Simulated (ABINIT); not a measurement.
Two runs on AlP (P6_3mc).

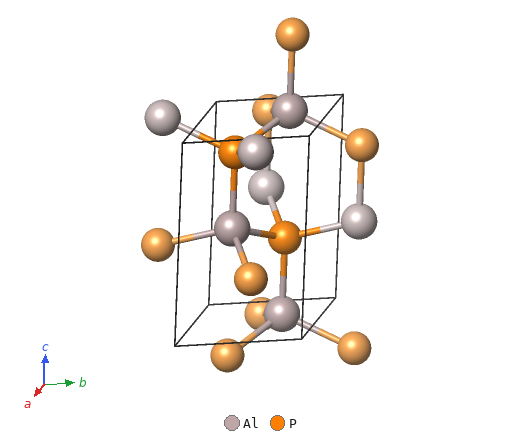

The structure (aluminium light grey, phosphorus orange). Some periodic images of atoms are drawn too.

```
Al P
1.0
     3.86348    0.00000    0.00000
    -1.93174    3.34587    0.00000
     0.00000    0.00000    6.34144
Al P
2 2
Cartesian
  0.0000 2.2306 0.0004
  1.9317 1.1153 3.1712
  0.0000 2.2306 2.3776
  1.9317 1.1153 5.5483
```

The cell and positions are those that the Materials Project relaxed with its own functionals (PBE, PBE+U or r2SCAN), kept fixed. This is not the form that AlP usually takes at ambient conditions.

The first (ABINIT, G0W0 on LDA, norm-conserving files, 3×3×2 mesh, 83 bands, screening to 106.1 eV, Godby-Needs plasmon pole) moved the gap on the mesh from 2.10 eV to 2.89 eV.

Question: What gap does the second give (ABINIT, evGW on LDA, norm-conserving files, 3×3×2 mesh, 83 bands, screening to 106.1 eV, Godby-Needs plasmon pole, carried to self-consistency)?

3.18 eV, that is +0.29 eV from the first. Updating W too weakens the screening and widens the gap further.

A denser mesh or path gives a starting gap of 1.81 eV: the GW mesh misses a band edge, so its gaps are not the fundamental one.

The 3×3×2 mesh is coarse for this cell, which bears on the long-range parts of exchange and screening.

Measured cost of this study's runs, whether or not they are used above (ABINIT, LDA, AlP, 4 atoms, cutoff 18 Ha), all on 4 MPI ranks of Arm Neoverse V2, shared host:

| run | k-mesh | bands | screening cutoff | frequencies | runs | wall time |
| --- | --- | --- | --- | --- | --- | --- |
| SCF | 6×6×4 | – | – | – | 1 | 6 s |
| states at fixed density | 3×3×2 | 91 | – | – | 1 | 12 s |
| screening | 3×3×2 | 83 | 3.9 Ha | plasmon pole | 1 | 4.5 s |
| G0W0 self-energy | 3×3×2 | 83 | 3.9 Ha | plasmon pole | 1 | 4.2 s |
| screening, one cycle | 3×3×2 | 83 | 3.9 Ha | plasmon pole | 6 | 2.9 to 3.4 s each |
| evGW self-energy, one cycle | 3×3×2 | 83 | 3.9 Ha | plasmon pole | 3 | 40 s each |

Each time is that of one step. Some steps read the files of earlier runs, which need not all be listed here.

[Paths, hosts, dates, memory and timing lines, banners, echoed tables and standing remarks are left out of the program output.]

[Logs are printed without paths, hosts, clocks, repeated set-up lines and the standing remarks that a program may print on its own settings, such as how far it seeks lower states.]

[Runs of the session that timed out or met a known fault of the program may be left out.]

[Hosts, paths, dates, database ids (printed as entryN), source tags and the programs' standing remarks are cut or masked in the printed files.]

[G0W0 gaps are taken among the corrected bands and points alone; a level outside them can change the order at an edge.]

[Where the unnamed code stands beside ABINIT at settings called matched, ABINIT's density can come from a denser mesh and the files from another edition; pairs whose starting gaps differed by over 0.03 eV were left out, so agreement reads better than it is.]
